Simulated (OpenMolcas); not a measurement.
## Multiconfigurational calculation for Ce³⁺

System: Ce³⁺, among 12 point charges of −1.5 e at 2.74 Å, cuboctahedron (Oh), whose field is part of the energies.
Method: state-averaged CASSCF, active space 1 electron in the shell 4f, basis ANO-RCC-VDZP, DKH2 scalar Hamiltonian, spin-orbit coupling by RASSI with atomic mean-field integrals (OpenMolcas).

Input:
```
&GATEWAY
Coord
1

Ce 0.0 0.0 0.0
Basis=ANO-RCC-VDZP
Group=XYZ
NoMove
AngMom=0.0 0.0 0.0
AMFI
XField
6 Angstrom 0
1.937473 1.937473 0.000000 -1.500000
1.937473 -1.937473 0.000000 -1.500000
0.000000 1.937473 1.937473 -1.500000
0.000000 1.937473 -1.937473 -1.500000
1.937473 0.000000 1.937473 -1.500000
1.937473 0.000000 -1.937473 -1.500000
&SEWARD
&RASSCF
FileOrb=start.orb
Symmetry=2
Spin=2
nActEl=1 0 0
Inactive=15 12
Ras2=0 7
CIRoot=7 7 1
SDav=7
CIMx=300
Iter=120 100
PrWF=0.3
OrbListing=Nothing
MaxOrb=0
>>> COPY $Project.JobIph JOB001
&RASSI
NrOfJobIphs=1 7
1 2 3 4 5 6 7
IphNames
JOB001
EJob
SpinOrbit
DIPRint=1.0
SOCoupling=1000.0
Subsets=2
Property=9
'ANGMOM' 1 'ANGMOM' 2 'ANGMOM' 3 'MLTPL  1' 1 'MLTPL  1' 2 'MLTPL  1' 3
'AMFI' 1 'AMFI' 2 'AMFI' 3
SOProperty=3
'ANGMOM' 1 'ANGMOM' 2 'ANGMOM' 3
```

The file start.orb holds starting orbitals from an earlier step. A driver script formed the levels outside the program, from RASSI's spin-orbit matrix and the active-space energies, averaged over the components of each term or state.

Launched with:
```bash
OMP_NUM_THREADS=1 MOLCAS_MEM=2252 MOLCAS_PROJECT=a pymolcas a.inp > a.log  # once for each step of the input, in one work folder
```

The program's output (extracts):
```
--- SEWARD ---
Basis set label: CE.ANO-RCC...7S6P4D2F1G.

      Electronic valence basis set:
      ------------------
      Associated Effective Charge  58.000000 au
      Associated Actual Charge     58.000000 au
      Nuclear Model: Point charge

      Shell  nPrim  nBasis  Cartesian Spherical Contaminant
         s      25       7        X
         p      22       6        X
         d      15       4                 X
         f      11       2                 X
         g       4       1                 X
                  Relativistic Douglas-Kroll-Hess integrals:
                    - DKH order of Hamiltonian: 2
                    - DKH order of Properties : 0
                  Atomic mean-field integrals
--- RASSCF ---
Wave function specifications:
      -----------------------------

      Number of closed shell electrons          54
      Number of electrons in active shells       1
      Max number of holes in RAS1 space          0
      Max nr of electrons in RAS3 space          0
      Number of inactive orbitals               27
      Number of active orbitals                  7
      Number of secondary orbitals              34
      Spin quantum number                      0.5
      State symmetry                             2
Orbital specifications:
      -----------------------

      Symmetry species                           1   2
                                                ag  au
      Frozen orbitals                            0   0
      Inactive orbitals                         15  12
      Active orbitals                            0   7
      RAS1 orbitals                              0   0
      RAS2 orbitals                              0   7
      RAS3 orbitals                              0   0
      Secondary orbitals                        21  13
      Deleted orbitals                           0   0
      Number of basis functions                 36  32
      Number of CSFs                             7
      Number of root(s) required                 7
      Iter CI   SX   CI       RASSCF       Energy    max ROT     max BLB   max BLB  Level Ln srch  Step   QN
          iter iter root      energy       change     param      element    value   shift minimum  type update
 Nr of preliminary CI iterations:   1
      Total energies have been shifted. Add                -8000.00 au
        1   1    8    0  -862.45718630    0.00E+00   6.13E-02   11  24 2 -9.52E-02*  0.56   0.00    SX    NO
        2   1    8    0  -862.47690059   -1.97E-02*  6.04E-03   14  27 1  2.48E-02*  0.65   0.00    SX    NO
        3   1    7    0  -862.47804166   -1.14E-03*  2.99E-03   12  22 2  1.11E-02*  0.65   0.00    SX    NO
        4   1    7    0  -862.47820176   -1.60E-04*  1.35E-03   11  21 2  4.86E-03*  0.65   0.00    SX    NO
        5   1    6    0  -862.47823410   -3.23E-05*  1.19E-03   11  21 2  2.29E-03*  0.65   1.89    LS   YES
        6   1    5    0  -862.47824330   -9.19E-06*  9.95E-05   10  23 1 -5.14E-04*  0.65   1.00    QN   YES
        7   1    5    0  -862.47824376   -4.65E-07*  4.37E-05   11  24 2  1.88E-04*  0.65   1.44    LS   YES
        8   1    5    0  -862.47824381   -4.78E-08*  2.24E-05   12  25 1  1.10E-04*  0.65   1.00    QN   YES
        9   1    4    0  -862.47824383   -2.16E-08* -1.58E-05   12  16 2 -4.05E-05   0.65   1.19    QN   YES
       10   1    4    0  -862.47824383   -3.30E-09   1.01E-05   12  16 2 -1.71E-05   0.65   1.47    QN   YES
      Convergence after 10 iterations
       11   1    4    0  -862.47824384   -7.28E-10   1.01E-05   11  24 2 -4.08E-06   0.65   1.47    QN   YES
      Natural orbitals and occupation numbers for root  1
      sym 2:  -0.000000  -0.000000   0.000000   0.000000   1.000000   0.000000   0.000000
      Natural orbitals and occupation numbers for root  2
      sym 2:   1.000000  -0.000000   0.000000   0.000000   0.000000  -0.000000   0.000000
      Natural orbitals and occupation numbers for root  3
      sym 2:  -0.000000  -0.000000   0.000000   1.000000  -0.000000  -0.000000   0.000000
::    RASSCF root number  1 Total energy:  -8862.47899980
::    RASSCF root number  2 Total energy:  -8862.47899980
::    RASSCF root number  3 Total energy:  -8862.47899980
::    RASSCF root number  4 Total energy:  -8862.47774302
::    RASSCF root number  5 Total energy:  -8862.47765481
::    RASSCF root number  6 Total energy:  -8862.47765481
::    RASSCF root number  7 Total energy:  -8862.47765481
--- RASSI ---
SPIN-FREE ENERGIES:
  (Shifted by EMIN (a.u.) =      -8862.4789997998)

 SF State       Relative EMIN(au)   Rel lowest level(eV)    D:o, cm**(-1)      L_eff

     1             0.0000000000        0.0000000000              0.0000         3.0
     2             0.0000000000        0.0000000000              0.0000         3.0
     3             0.0000000000        0.0000000000              0.0000         3.0
     4             0.0012567774        0.0341986543            275.8307         3.0
     5             0.0013449916        0.0365990851            295.1915         3.0
     6             0.0013449916        0.0365990851            295.1915         3.0
     7             0.0013449916        0.0365990851            295.1915         3.0
     Dipole printing threshold changed to   1.00000000E+00
Eigenvalues of complex Hamiltonian:
   -----------------------------------
  (Shifted by EMIN (a.u.) =      -8862.4789997998)

 SO State       Relative EMIN(au)   Rel lowest level(eV)    D:o, cm**(-1)     J-value

     1            -0.0058647414        0.0000000008              0.0000         2.5
     2            -0.0058647414        0.0000000008              0.0000         2.5
     3            -0.0058647414        0.0000000000              0.0000         1.4
     4            -0.0058647414        0.0000000000              0.0000         1.4
     5            -0.0050233030        0.0228967037            184.6744         2.0
     6            -0.0050233030        0.0228967037            184.6744         2.0
     7             0.0047189274        0.2879962983           2322.8468         2.8
     8             0.0047189274        0.2879962983           2322.8468         2.8
     9             0.0056425331        0.3131288920           2525.5548         2.5
    10             0.0056425331        0.3131288920           2525.5548         2.5
    11             0.0056425332        0.3131288928           2525.5548         3.1
    12             0.0056425332        0.3131288928           2525.5548         3.1
    13             0.0060405442        0.3239593239           2612.9082         2.8
    14             0.0060405442        0.3239593239           2612.9082         2.8
Weights of the five most important spin-orbit-free states for each spin-orbit state.

 SO State  Total energy (au)           Spin-free states, spin, and weights
 -------------------------------------------------------------------------------------------------------
    1        -0.005865       3 0.5  0.4611    5 0.5  0.1609    7 0.5  0.1428    2 0.5  0.1425    1 0.5  0.0918
    2        -0.005865       3 0.5  0.4607    5 0.5  0.1605    2 0.5  0.1443    7 0.5  0.1430    1 0.5  0.0903
    3        -0.005865       1 0.5  0.3734    2 0.5  0.3192    6 0.5  0.2020    7 0.5  0.0602    5 0.5  0.0425
    4        -0.005865       1 0.5  0.3717    2 0.5  0.3212    6 0.5  0.2021    7 0.5  0.0602    5 0.5  0.0423
    5        -0.005023       4 0.5  0.4324    6 0.5  0.1892    7 0.5  0.1892    5 0.5  0.1892    1 0.5  0.0000
    6        -0.005023       4 0.5  0.4324    6 0.5  0.1892    7 0.5  0.1892    5 0.5  0.1892    1 0.5  0.0000
    7         0.004719       1 0.5  0.3333    2 0.5  0.3333    3 0.5  0.3333    7 0.5  0.0000    4 0.5  0.0000
    8         0.004719       1 0.5  0.3333    2 0.5  0.3333    3 0.5  0.3333    4 0.5  0.0000    5 0.5  0.0000
    9         0.005643       5 0.5  0.3647    7 0.5  0.3286    3 0.5  0.2021    2 0.5  0.0619    1 0.5  0.0406
   10         0.005643       5 0.5  0.3647    7 0.5  0.3286    3 0.5  0.2021    2 0.5  0.0619    1 0.5  0.0406
   11         0.005643       6 0.5  0.4616    1 0.5  0.1625    2 0.5  0.1411    7 0.5  0.1350    5 0.5  0.0988
   12         0.005643       6 0.5  0.4616    1 0.5  0.1625    2 0.5  0.1411    7 0.5  0.1350    5 0.5  0.0988
```

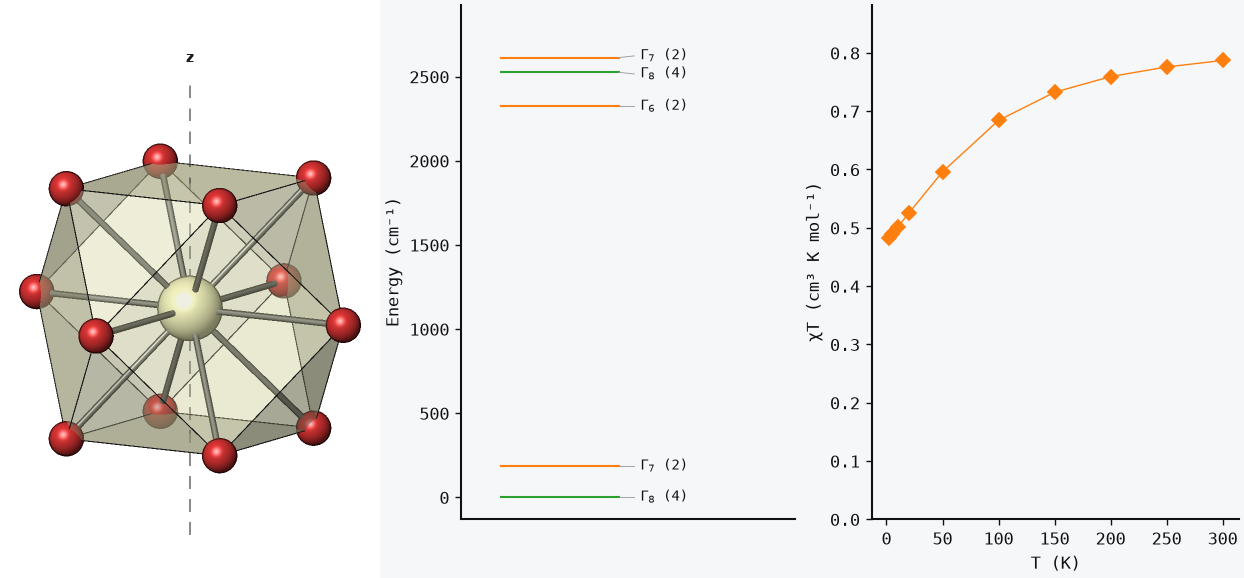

**Figure 1.** Ce³⁺ (4f) among 12 point charges of −1.5 e at 2.74 Å, arranged as: cuboctahedron (Oh), with its levels and susceptibility. Labels give the representation in O, Td, D4 or D3 as the site allows (double group for half-integer spin) where it could be assigned and, in brackets, the degeneracy; spin-free states, where drawn, share the zero of the spin-orbit levels. Powder susceptibility by Van Vleck's formula. The ground level is Γ₈, 4-fold degenerate, 100 % from states of spin multiplicity 2, effective J = 2.50, with |mJ| = 1/2 the largest share (50 %). The next level lies at 185 cm⁻¹ (Γ₇). The lowest J multiplet spreads over 185 cm⁻¹. χT is 0.482 cm³ K mol⁻¹ at 2 K and 0.787 at 300 K, an effective moment of 2.51 μB.

Results in brief:

- outcome: converged
- energy of the lowest spin-free term: −8862.47900 hartree
- energy of the lowest spin-orbit level: −8862.48486 hartree
- largest spread among components of a term: 0.0 cm⁻¹
- hardware: 1 thread of Arm Neoverse V1, 24 GiB of memory available, shared host
- wall time: 2.2 s

Remarks:

Caveats: point charges have no covalency.
